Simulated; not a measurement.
## Se_S (+1) in a 54-atom cell of ZnS (F-43m)

Aim: the structure, spin and electronic states of Se_S in ZnS (F-43m) with charge +1. The model is a cell of 54 host atoms with 1 S taken out and 1 Se put in.

Main program and level: unnamed code; plane-wave PAW DFT, r2SCAN; relaxation and single points of a defect supercell at fixed charge in a uniform background.

## (1) The starting structure

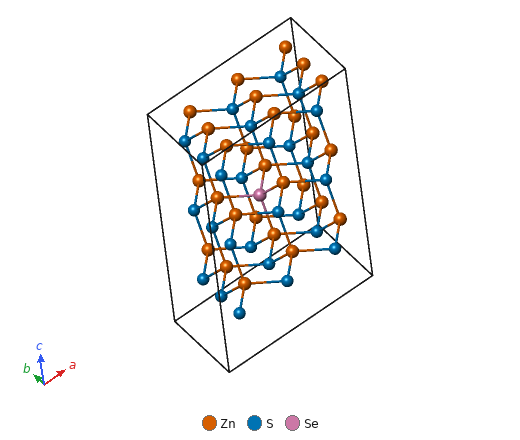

Start, viewed slightly off an axis; zinc orange, sulfur blue, selenium pink.

The cell holds 54 atoms: 27 Zn, 26 S and 1 Se. Cell: a = 11.435 Å, b = 11.435 Å, c = 11.435 Å, α = 60.0°, β = 60.0°, γ = 60.0°. It derives from ZnS (space group F-43m). Nearest the centre at fractional (0.250, 0.583, 0.583): Se10 at 0.00 Å, Zn35 at 2.33 Å, Zn17 at 2.33 Å, Zn33 at 2.33 Å, Zn29 at 2.33 Å, S16 at 3.81 Å, S12 at 3.81 Å, S52 at 3.81 Å. The cell carries charge +1.

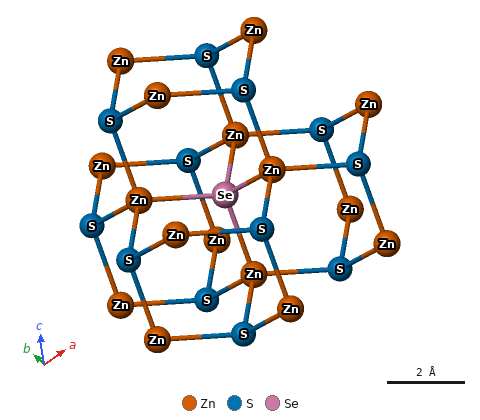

The atoms within 5 Å of the centre.

Known beforehand: the electronic dielectric constant, 6.09, and the static one, 9.21, computed on the host (DFPT, PBEsol, on the r2SCAN cell), and a cell off the functional's own equilibrium shifts the ionic part.

The cell's shortest repeat is 11.4 Å.

Spin is on, and the cell's moment is fixed at 1 μB.

## (2) Geometry, r2SCAN

Random displacements of about 0.05 Å break the site symmetry at the start, so that the relaxation can reach a distorted minimum if there is one. Forces are taken at one point at (¼, ¼, ¼). The cell holds 1 electron fewer than the neutral one, with a uniform background that keeps it neutral on the whole. The electron count is odd, so at least one spin is unpaired; this run locks the moment at 1 μB.

The input, qp1_M1.relax/input.yaml:

```yaml
crystal:
  lattice:
    - [0.0, 8.08548368, 8.08548368]
    - [8.08548368, 0.0, 8.08548368]
    - [8.08548368, 8.08548368, 0.0]
  atoms:
    - { symbol: Zn, position: [0.0, 0.0, 0.0] }
    - { symbol: S, position: [0.25, 0.25, 0.25] }
    - { symbol: Zn, position: [0.0, 0.0, 0.33333333] }
    - { symbol: S, position: [0.25, 0.25, 0.58333333] }
    - { symbol: Zn, position: [0.0, 0.0, 0.66666667] }
    - { symbol: S, position: [0.25, 0.25, 0.91666667] }
    - { symbol: Zn, position: [0.0, 0.33333333, 0.0] }
    - { symbol: S, position: [0.25, 0.58333333, 0.25] }
    - { symbol: Zn, position: [0.0, 0.33333333, 0.33333333] }
    - { symbol: Se, position: [0.25, 0.58333333, 0.58333333] }
    - { symbol: Zn, position: [0.0, 0.33333333, 0.66666667] }
    - { symbol: S, position: [0.25, 0.58333333, 0.91666667] }
    - { symbol: Zn, position: [0.0, 0.66666667, 0.0] }
    - { symbol: S, position: [0.25, 0.91666667, 0.25] }
    - { symbol: Zn, position: [0.0, 0.66666667, 0.33333333] }
    - { symbol: S, position: [0.25, 0.91666667, 0.58333333] }
    - { symbol: Zn, position: [0.0, 0.66666667, 0.66666667] }
    - { symbol: S, position: [0.25, 0.91666667, 0.91666667] }
    - { symbol: Zn, position: [0.33333333, 0.0, 0.0] }
    - { symbol: S, position: [0.58333333, 0.25, 0.25] }
    - { symbol: Zn, position: [0.33333333, 0.0, 0.33333333] }
    - { symbol: S, position: [0.58333333, 0.25, 0.58333333] }
    - { symbol: Zn, position: [0.33333333, 0.0, 0.66666667] }
    - { symbol: S, position: [0.58333333, 0.25, 0.91666667] }
    - { symbol: Zn, position: [0.33333333, 0.33333333, 0.0] }
    - { symbol: S, position: [0.58333333, 0.58333333, 0.25] }
    - { symbol: Zn, position: [0.33333333, 0.33333333, 0.33333333] }
    - { symbol: S, position: [0.58333333, 0.58333333, 0.58333333] }
    - { symbol: Zn, position: [0.33333333, 0.33333333, 0.66666667] }
    - { symbol: S, position: [0.58333333, 0.58333333, 0.91666667] }
    - { symbol: Zn, position: [0.33333333, 0.66666667, 0.0] }
    - { symbol: S, position: [0.58333333, 0.91666667, 0.25] }
    - { symbol: Zn, position: [0.33333333, 0.66666667, 0.33333333] }
    - { symbol: S, position: [0.58333333, 0.91666667, 0.58333333] }
    - { symbol: Zn, position: [0.33333333, 0.66666667, 0.66666667] }
    - { symbol: S, position: [0.58333333, 0.91666667, 0.91666667] }
    - { symbol: Zn, position: [0.66666667, 0.0, 0.0] }
    - { symbol: S, position: [0.91666667, 0.25, 0.25] }
    - { symbol: Zn, position: [0.66666667, 0.0, 0.33333333] }
    - { symbol: S, position: [0.91666667, 0.25, 0.58333333] }
    - { symbol: Zn, position: [0.66666667, 0.0, 0.66666667] }
    - { symbol: S, position: [0.91666667, 0.25, 0.91666667] }
    - { symbol: Zn, position: [0.66666667, 0.33333333, 0.0] }
    - { symbol: S, position: [0.91666667, 0.58333333, 0.25] }
    - { symbol: Zn, position: [0.66666667, 0.33333333, 0.33333333] }
    - { symbol: S, position: [0.91666667, 0.58333333, 0.58333333] }
    - { symbol: Zn, position: [0.66666667, 0.33333333, 0.66666667] }
    - { symbol: S, position: [0.91666667, 0.58333333, 0.91666667] }
    - { symbol: Zn, position: [0.66666667, 0.66666667, 0.0] }
    - { symbol: S, position: [0.91666667, 0.91666667, 0.25] }
    - { symbol: Zn, position: [0.66666667, 0.66666667, 0.33333333] }
    - { symbol: S, position: [0.91666667, 0.91666667, 0.58333333] }
    - { symbol: Zn, position: [0.66666667, 0.66666667, 0.66666667] }
    - { symbol: S, position: [0.91666667, 0.91666667, 0.91666667] }
  host:
    repeats: [3, 3, 3]
    atoms:
      - { symbol: Zn, position: [0.0, 0.0, 0.0] }
      - { symbol: S, position: [0.75, 0.75, 0.75] }
total_charge: 1
basis:
  ecutwfc: 500
  xc_grid: 2
hamiltonian:
  xc: r2scan
  pseudopotentials: { kind: paw, paw: { folder: soft_1 } }
kpoints:
  mp_grid: { grid: [1, 1, 1], shift: [0.25, 0.25, 0.25] }
magnetization:
  spin_polarized: true
  initial_magnetization: 1
  spin_locking: { lock_magnetization: hard }
scf:
  occupations: { method: fixed }
  max_iter: 100
output:
  forces: true
  charged_corrections:
    epsilon: 6.09
    static_epsilon: 9.21
    defect_position: [0.25, 0.583333, 0.583333]
relax:
  f_tol: 0.02
  max_steps: 80
  random_displacement: { amplitude: 0.05, seed: 9845 }
checkpoint:
  write: "../qp1_M1.relax.run"
  compress: false
  write_wavefunctions: true
  write_every: 100000
```

On the command line:

```bash
dft run input.yaml --threads 4 --pin off --max-ram 15073MiB --backend cpu --events-out ev --progress --plain --runs-dir out
```

Numbers of over 12 decimals in the logs are rounded to 6 here.

Output:

```text
[... repeated set-up lines and file paths are left out, and long positions are rounded to six places ...]
Warning: This run holds its total moment fixed (magnetization.spin_locking.lock_magnetization: hard) and mixes its density by anderson or broyden (scf.mixing.algorithm, typed or taken by auto). [...]
Engine: dft, aarch64-unknown-linux-gnu
Pseudopotentials: kind: paw
Pseudopotential: Zn, paw, valence charge 12, recommended cutoff 500 eV (meta_gga), soft_1/Zn.paw
Pseudopotential: S, paw, valence charge 6, recommended cutoff 500 eV (meta_gga), soft_1/S.paw
Pseudopotential: Se, paw, valence charge 16, recommended cutoff 500 eV (meta_gga), soft_1/Se.paw
Functional definition: r2SCAN
  parameter k0 = 0.174
  parameter k1 = 0.065
  parameter a1 = 4.9479
  exchange = r2scan_x(k0 = k0, k1 = k1, a1 = a1)
  correlation = r2scan_c
Crystal: 54 atoms, lattice volume = 1057.178 Å³
Basis set: ecut = 500 eV, 26813 PW (Γ), exchange–correlation on 180×180×180 points (8 copies of the dense FFT grid, shifted against one another)
Bands: 302, of which v1, the nominal top of the filled ones, is band 248 counted from 1 (247 counted from 0)
Symmetry: 1 space group operations
k-points: 1
Non-local potential: Zn, projectors of the file, l = 0: 2, l = 1: 2, l = 2: 3, l = 3: 1
Non-local potential: S, projectors of the file, l = 0: 2, l = 1: 2, l = 2: 1
Non-local potential: Se, projectors of the file, l = 0: 2, l = 1: 2, l = 2: 3, l = 3: 1
PAW form: soft (Blöchl's): semilocal exchange-correlation on the pseudo side does not see the compensation charge
PAW frozen core: Zn, regenerated for the run's functional (the file was generated under x = pbe(κ = 0.804, μ = 0.219515), c = pbe(β = 0.066725))
PAW frozen core: S, regenerated for the run's functional (the file was generated under x = pbe(κ = 0.804, μ = 0.219515), c = pbe(β = 0.066725))
PAW frozen core: Se, regenerated for the run's functional (the file was generated under x = pbe(κ = 0.804, μ = 0.219515), c = pbe(β = 0.066725))
PAW one-centre angular grid: Zn, 590 points (default); XC on 160 Gauss nodes
PAW one-centre angular grid: S, 302 points (default); XC on 160 Gauss nodes
PAW one-centre angular grid: Se, 590 points (default); XC on 160 Gauss nodes
Initial density: superposition of atomic densities (chi_scale 0.1, normalization cell, long waves kept (reshape's long-wave potential 0.10 eV rms))
Starting moments: Σ|m| = 1 μB on 54 of 54 sites
Initial wavefunctions: pseudopotential atomic-orbital guess
Functional: x = r2scan, c = r2scan; τ floored in thin density (d = 2e-4 eV/Å³)
SCF iter   1: F=—  HF=-118881.214466 eV  |F-HF|=—  |Δ(HF+E_count)|=         —  Δρ=3.21e-2 (↑3.05e-2 ↓3.21e-2)  dr2=2.35e1  dr2_τ=9.97e-2  dr2_m=3.33e-2  M=1.000 μB ∫|m|=1.036 μB  β_m=1.20  ethr=3.10e-3  ⟨swp⟩=5.0  Hψ=2214  notcnv=0  defer=94
preconditioner: auto → Resta (q_TF=auto, 2.404 Å⁻¹)  ε∞=5.3  [insulator: Δε(μ)=0.025 eV  Ē_g=12.075 eV  n_scr=258 (ndim 8)  ℏωp=25.2 eV  f_vac=0.000  ε∞_Penn≈5.3]
spin=Collinear: Resta preconditioning applied to the charge; magnetization (m = ρ↑ − ρ↓) channel mixes plain (no charge-response kernel on spin).
SCF iter   2: F=—  HF=-118877.933231 eV  |F-HF|=—  |Δ(HF+E_count)|=    3.28e0  Δρ=1.74e-2 (↑1.74e-2 ↓1.69e-2)  dr2=8.15e0  dr2_τ=1.40e-2  dr2_m=3.48e-3  M=1.000 μB ∫|m|=1.177 μB  β_m=1.20  ethr=3.10e-3  ⟨swp⟩=2.0  Hψ=1059  notcnv=0  defer=100  κ⁻¹=1.0e0(r=1)
SCF iter   3: F=—  HF=-118877.479543 eV  |F-HF|=—  |Δ(HF+E_count)|=   4.54e-1  Δρ=6.15e-3 (↑5.98e-3 ↓6.15e-3)  dr2=1.36e0  dr2_τ=3.44e-3  dr2_m=4.10e-3  M=1.000 μB ∫|m|=1.225 μB  β_m=1.20  ethr=1.65e-3  ⟨swp⟩=2.0  Hψ=943  notcnv=0  defer=104  κ⁻¹=2.5e-2(r=2)
SCF iter   4: F=—  HF=-118877.441003 eV  |F-HF|=—  |Δ(HF+E_count)|=   3.85e-2  Δρ=2.64e-3 (↑2.58e-3 ↓2.64e-3)  dr2=2.66e-1  dr2_τ=1.00e-3  dr2_m=3.17e-3  M=1.000 μB ∫|m|=1.215 μB  β_m=1.20  ethr=2.75e-4  ⟨swp⟩=2.0  Hψ=1128  notcnv=0  defer=104  κ⁻¹=1.2e-2(r=3)
SCF iter   5: F=—  HF=-118877.543855 eV  |F-HF|=—  |Δ(HF+E_count)|=   1.03e-1  Δρ=1.84e-3 (↑1.84e-3 ↓1.62e-3)  dr2=7.48e-2  dr2_τ=2.66e-4  dr2_m=6.89e-4  M=1.000 μB ∫|m|=1.213 μB  β_m=1.20  ethr=5.37e-5  ⟨swp⟩=2.0  Hψ=956  notcnv=0  defer=105  κ⁻¹=3.4e-3(r=4)
SCF iter   6: F=—  HF=-118877.547235 eV  |F-HF|=—  |Δ(HF+E_count)|=   3.38e-3  Δρ=1.04e-3 (↑9.28e-4 ↓1.04e-3)  dr2=2.43e-2  dr2_τ=7.37e-5  dr2_m=1.70e-4  M=1.000 μB ∫|m|=1.202 μB  β_m=1.20  ethr=1.51e-5  ⟨swp⟩=2.5  Hψ=754  notcnv=0  defer=105  κ⁻¹=6.0e-4(r=5)
SCF iter   7: F=—  HF=-118877.541778 eV  |F-HF|=—  |Δ(HF+E_count)|=   5.46e-3  Δρ=3.62e-4 (↑3.37e-4 ↓3.62e-4)  dr2=3.36e-3  dr2_τ=1.77e-5  dr2_m=1.76e-4  M=1.000 μB ∫|m|=1.206 μB  β_m=1.20  ethr=4.92e-6  ⟨swp⟩=2.5  Hψ=1000  notcnv=0  defer=105  κ⁻¹=1.9e-4(r=6)
SCF iter   8: F=—  HF=-118877.543337 eV  |F-HF|=—  |Δ(HF+E_count)|=   1.56e-3  Δρ=3.49e-4 (↑2.04e-4 ↓3.49e-4)  dr2=2.01e-3  dr2_τ=7.27e-6  dr2_m=1.12e-4  M=1.000 μB ∫|m|=1.208 μB  β_m=1.20  ethr=6.79e-7  ⟨swp⟩=2.0  Hψ=1094  notcnv=0  defer=105  κ⁻¹=2.1e-5(r=7)
SCF iter   9: F=—  HF=-118877.544195 eV  |F-HF|=—  |Δ(HF+E_count)|=   8.58e-4  Δρ=2.97e-4 (↑1.88e-4 ↓2.97e-4)  dr2=1.68e-3  dr2_τ=4.67e-6  dr2_m=5.06e-5  M=1.000 μB ∫|m|=1.206 μB  β_m=1.20  ethr=4.06e-7  ⟨swp⟩=2.0  Hψ=987  notcnv=0  defer=105  κ⁻¹=4.0e-6(r=8)
SCF iter  10: F=—  HF=-118877.544611 eV  |F-HF|=—  |Δ(HF+E_count)|=   4.16e-4  Δρ=1.26e-4 (↑1.26e-4 ↓9.22e-5)  dr2=3.52e-4  dr2_τ=1.40e-6  dr2_m=1.44e-5  M=1.000 μB ∫|m|=1.207 μB  β_m=1.20  ethr=3.40e-7  ⟨swp⟩=2.0  Hψ=995  notcnv=0  defer=105  κ⁻¹=3.3e-6(r=8)
SCF iter  11: F=—  HF=-118877.544714 eV  |F-HF|=—  |Δ(HF+E_count)|=   1.02e-4  Δρ=1.08e-4 (↑3.46e-5 ↓1.08e-4)  dr2=8.12e-5  dr2_τ=6.78e-7  dr2_m=3.46e-5  M=1.000 μB ∫|m|=1.208 μB  β_m=1.20  ethr=7.11e-8  ⟨swp⟩=2.0  Hψ=1002  notcnv=0  defer=105  κ⁻¹=2.3e-5(r=8)
SCF iter  12: F=—  HF=-118877.544815 eV  |F-HF|=—  |Δ(HF+E_count)|=   1.01e-4  Δρ=7.85e-5 (↑3.52e-5 ↓7.85e-5)  dr2=6.59e-5  dr2_τ=2.97e-7  dr2_m=1.22e-5  M=1.000 μB ∫|m|=1.208 μB  β_m=1.20  ethr=1.64e-8  ⟨swp⟩=2.0  Hψ=992  notcnv=0  defer=105  κ⁻¹=2.3e-5(r=8)
SCF iter  13: F=—  HF=-118877.544837 eV  |F-HF|=—  |Δ(HF+E_count)|=   2.27e-5  Δρ=4.75e-5 (↑2.64e-5 ↓4.75e-5)  dr2=3.55e-5  dr2_τ=1.02e-7  dr2_m=3.49e-6  M=1.000 μB ∫|m|=1.207 μB  β_m=1.20  ethr=1.33e-8  ⟨swp⟩=2.0  Hψ=997  notcnv=0  defer=105  κ⁻¹=6.0e-5(r=8)
SCF iter  14: F=—  HF=-118877.544849 eV  |F-HF|=—  |Δ(HF+E_count)|=   1.17e-5  Δρ=1.91e-5 (↑1.62e-5 ↓1.91e-5)  dr2=1.08e-5  dr2_τ=2.26e-8  dr2_m=1.74e-7  M=1.000 μB ∫|m|=1.208 μB  β_m=1.20  ethr=7.18e-9  ⟨swp⟩=2.0  Hψ=992  notcnv=0  defer=105  κ⁻¹=4.8e-5(r=8)
[...]
SCF iter   9: F=—  HF=-118878.165828 eV  |F-HF|=—  |Δ(HF+E_count)|=   3.82e-8  Δρ=4.98e-6 (↑2.36e-6 ↓4.98e-6)  dr2=5.05e-7  dr2_τ=7.44e-10  dr2_m=1.94e-8  M=1.000 μB ∫|m|=1.198 μB  β_m=1.20  ethr=9.50e-11  ⟨swp⟩=1.5  Hψ=509  notcnv=0  defer=99  κ⁻¹=1.5e-6(r=8)
SCF iter  10: F=—  HF=-118878.165828 eV  |F-HF|=—  |Δ(HF+E_count)|=   6.97e-8  Δρ=6.06e-6 (↑2.30e-6 ↓6.06e-6)  dr2=5.96e-7  dr2_τ=1.24e-9  dr2_m=4.26e-8  M=1.000 μB ∫|m|=1.198 μB  β_m=1.20  ethr=9.50e-11  ⟨swp⟩=2.0  Hψ=993  notcnv=0  defer=99  κ⁻¹=7.3e-6(r=8)
SCF iter  11: F=—  HF=-118878.165827 eV  |F-HF|=—  |Δ(HF+E_count)|=   7.92e-8  Δρ=1.57e-6 (↑1.00e-6 ↓1.57e-6)  dr2=2.61e-8  dr2_τ=5.45e-10  dr2_m=1.14e-8  M=1.000 μB ∫|m|=1.198 μB  β_m=1.20  ethr=2.02e-11  ⟨swp⟩=2.5  Hψ=2564  notcnv=0  κ⁻¹=2.2e-6(r=8)
SCF iter  12: F=—  HF=-118878.165828 eV  |F-HF|=—  |Δ(HF+E_count)|=   5.04e-8  Δρ=2.28e-6 (↑4.85e-7 ↓2.28e-6)  dr2=4.15e-8  dr2_τ=2.53e-10  dr2_m=1.30e-8  M=1.000 μB ∫|m|=1.198 μB  β_m=1.20  ethr=5.28e-12  ⟨swp⟩=3.0  Hψ=1602  notcnv=0  κ⁻¹=9.0e-5(r=8)
SCF iter  13: F=—  HF=-118878.165828 eV  |F-HF|=—  |Δ(HF+E_count)|=   4.52e-8  Δρ=1.46e-6 (↑3.85e-7 ↓1.46e-6)  dr2=1.90e-8  dr2_τ=1.13e-10  dr2_m=4.89e-9  M=1.000 μB ∫|m|=1.198 μB  β_m=1.20  ethr=5.28e-12  ⟨swp⟩=4.0  Hψ=2043  notcnv=0  κ⁻¹=1.3e-4(r=8)
SCF iter  14: F=-118878.165828 eV  HF=-118878.165828 eV  |F-HF|=5.24e-10  |Δ(HF+E_count)|=   2.35e-8  Δρ=4.18e-7 (↑2.37e-7 ↓4.18e-7)  dr2=2.62e-9  dr2_τ=1.43e-11  dr2_m=3.26e-10  M=1.000 μB ∫|m|=1.198 μB  ethr=3.85e-12  ⟨swp⟩=4.0  Hψ=2057  notcnv=0
SCF 5 converged in 14 iterations: F = -118878.165828 eV  dr2 = 2.62e-9
relax step   5: F+E_penalty+E_count = -118878.16582758 eV  Δ(F+E_penalty+E_count) = -2.590e-3 eV  max|allowed force component| = 7.036e-3 eV/Å  Δτ_max = 0.0169 Å  (14 SCF iters, accepted)
NSCF: frozen V_eff on 1 k-points
the search or the solves at the SCF's close seem to have found levels that the self-consistency loop had missed (the run counts 1). By its estimate they hold under 1e-12 electrons; where the run keeps them, the occupations were computed again with them
iter 1 solved again at ethr=1.00e-12 eV; its pass at ethr=3.10e-3 eV (dr2=2.67e-9 eV) is discarded
SCF iter   1: F=—  HF=-118878.165828 eV  |F-HF|=—  |Δ(HF+E_count)|=         —  Δρ=4.18e-7 (↑2.37e-7 ↓4.18e-7)  dr2=2.62e-9  dr2_τ=1.43e-11  dr2_m=3.25e-10  M=1.000 μB ∫|m|=1.198 μB  β_m=1.20  ethr=1.00e-12  ⟨swp⟩=2.0  Hψ=2165  notcnv=0
SCF iter   2: F=-118878.165828 eV  HF=-118878.165828 eV  |F-HF|=9.75e-10  |Δ(HF+E_count)|=  8.73e-10  Δρ=5.37e-7 (↑2.05e-7 ↓5.37e-7)  dr2=4.22e-9  dr2_τ=1.04e-11  dr2_m=3.72e-10  M=1.000 μB ∫|m|=1.198 μB  ethr=1.00e-12  ⟨swp⟩=2.0  Hψ=1107  notcnv=0
SCF 6 converged in 2 iterations: F = -118878.165828 eV  dr2 = 4.22e-9
NSCF: frozen V_eff on 1 k-points
the band table was solved once a step of the walk had ended and its energy, with any forces and stress, was formed, with the checks that follow a solve (1816 applications of the Hamiltonian). They found nothing against the state; [...]
SCF converged after 2 iterations
Stability not checked: this state was not tested for a lower state beside it, because the mixer in use, unlike msr1, does not test its closes by its own steps (another_mixer; see scf.mixing.algorithm and scf.lower_state_search)
Magnetization: 1.0000 μB (248.0000 up, 247.0000 down)
Absolute magnetization: 1.2027 μB (∫|ρ↑−ρ↓|, with the PAW one-centre terms)
Spin contamination: 0.0008 ħ² per cell (⟨S²⟩ above its minimum at these occupations)
Per-site moments (μB) at R_I (Å): [(0.0035421, 0.958518), (0.021498, 0.958296), (0.00428482, 0.957062), [... 51 left out ...]
Free energy (F): -118878.165828 eV
Harris-Foulkes:  -118878.165828 eV  (|F-HF|=9.75e-10)
Internal energy: -118878.165828 eV  (E = F + TS)
E sigma→0 (E₀):  -118878.165828 eV
Fermi energy:    5.661514 (↑ 5.645217, ↓ 5.661514) eV
--- Per-component energies (eV) ---
  E_band       = -424.437001
  E_kinetic    = 6802.618332
  E_local      = -64213.990842  (includes V_loc(G=0)·N_el)
  E_nonlocal   = 22844.845947
  E_hartree    = 24992.907384
  E_xc         = -4146.097617
  E_vxc        = -3790.336868  (∫ρ·V_xc dr)
  E_paw        = -69921.601732  (= ΣΔE_a)
  E_vpaw       = -12237.320030  (= ΣTr[D̂ρ^β])
  E_aug_tail   = 0.001862  (compensation charges beyond the density's cutoff)
  E_vtau       = 183.929890  (kinetic-family band-sum trace: ∫τ·v_τ [+ j·A + Jᵃ·Aᵃ] dr)
  E_ewald      = -35227.299812
  E_core_change = -9.549350  (= ΣΔE_core)
  E_smearing   = -0.000000  (= −TS)
  E_closure    = 0.000000  (closes the sum)
  E_deformation_potential = 12.001078  (in the stress; not in F)
  Σ components = -118878.165828   (vs F -118878.165828, Δ=0.00e0)
--- Forces (eV/Å), atoms counted from 1 ---
  atom   1  Zn     0.00083209     0.00105839     0.00060815
  atom   2  S      0.00081870    -0.00007431    -0.00240504
  [... 3 atoms left out ...]
  atom   6  S     -0.00356338     0.00153484    -0.00596680
  [... 3 atoms left out ...]
  atom  10  Se     0.00377313     0.00194099     0.00640861
  [... 1 atom left out ...]
  atom  12  S     -0.00226258    -0.00268970    -0.00091572
  [... 3 atoms left out ...]
  atom  16  S      0.00094407     0.00000684     0.00122033
  atom  17  Zn    -0.00150923    -0.00442939    -0.00497196
  [... 11 atoms left out ...]
  atom  29  Zn     0.00077435     0.00036420    -0.00215129
  [... 3 atoms left out ...]
  atom  33  Zn    -0.00045281    -0.00628324     0.00416676
  [... 1 atom left out ...]
  atom  35  Zn     0.00165286    -0.00144542     0.00071422
  [... 12 atoms left out ...]
  atom  48  S     -0.00251113    -0.00206804     0.00118725
  [... 3 atoms left out ...]
  atom  52  S     -0.00088406    -0.00178175     0.00121980
  [... 2 atoms left out ...]
  max |Σ_I F_I| component: 5.83e-4 eV/Å
--- Charged-cell corrections in eV (Makov–Payne, q = +1.000 e, ε = 9.210) ---
  F (periodic)     = -118878.165828  (uncorrected; the corrections below are reported, never added to it)
  E_corr1          = +0.221642  (monopole, q²α_M/2εL)
  F Makov-Payne    = -118877.944185  (F + E_corr1; no measured alignment; for a localised charge, not one spread in a band: unchecked)
  no potential alignment in this run, which stands beside a crystal: run the host's input off dft write-host-input, and read the two finished runs by dft place-levels (neither reads a slab, a wire or a sheet, whose cell leaves a vacuum)
--- Band table (eV) ---
  k-point 0 ↑: bands = ["-41.5666", "-41.5587", "-41.5493", "-41.5301", [... 294 left out ...] "12.7916", "12.9926", "12.9976", "13.0095"]
  k-point 0 ↓: bands = ["-41.5492", "-41.5439", "-41.5350", "-41.5258", [... 294 left out ...] "12.8059", "12.9996", "13.0080", "13.0191"]
--- Relaxed structure (5 steps of the walk, 5 accepted, 0 SCFs on fresh bases) ---
  F+E_penalty+E_count = -118878.16582758 eV   max|allowed force component| = 7.036e-3 eV/Å
  atoms:
    - { symbol: Zn, position: [0.000101, 3.656044274233581e-5, -0.000676] }
    - { symbol: S, position: [0.250308, 0.250603, 0.249445] }
    [... 3 atoms left out ...]
    - { symbol: S, position: [0.250033, 0.249725, 0.917745] }
    [... 3 atoms left out ...]
    - { symbol: Se, position: [0.250297, 0.583941, 0.582801] }
    [... 1 atom left out ...]
    - { symbol: S, position: [0.250027, 0.583807, 0.917779] }
    [... 3 atoms left out ...]
    - { symbol: S, position: [0.250214, 0.918768, 0.582497] }
    - { symbol: Zn, position: [-0.009119, 0.668887, 0.669731] }
    [... 11 atoms left out ...]
    - { symbol: Zn, position: [0.336733, 0.323036, 0.669243] }
    [... 3 atoms left out ...]
    - { symbol: Zn, position: [0.337063, 0.668638, 0.323611] }
    [... 1 atom left out ...]
    - { symbol: Zn, position: [0.336750, 0.669241, 0.669151] }
    [... 12 atoms left out ...]
    - { symbol: S, position: [0.915559, 0.583923, 0.918132] }
    [... 3 atoms left out ...]
    - { symbol: S, position: [0.916141, 0.918767, 0.582631] }
    [... 2 atoms left out ...]
```

The job ended after 9.1 min (4 threads of Arm Neoverse V1, shared host; peak memory 5 GiB).

[end of part 1 of 2]

[Logs are printed without paths, hosts, clocks, repeated set-up lines and the standing remarks that a program may print on its own settings, such as how far it seeks lower states.]

[Hosts, paths, dates, database ids (printed as entryN), source tags and the programs' standing remarks are cut or masked in the printed files.]

[A defect's name tells the site on which it was built; relaxed atoms can leave that site.]

[For some hosts the program warned that the k-mesh of the response run may be too coarse for force constants and the static dielectric constant; such warnings are not shown here.]
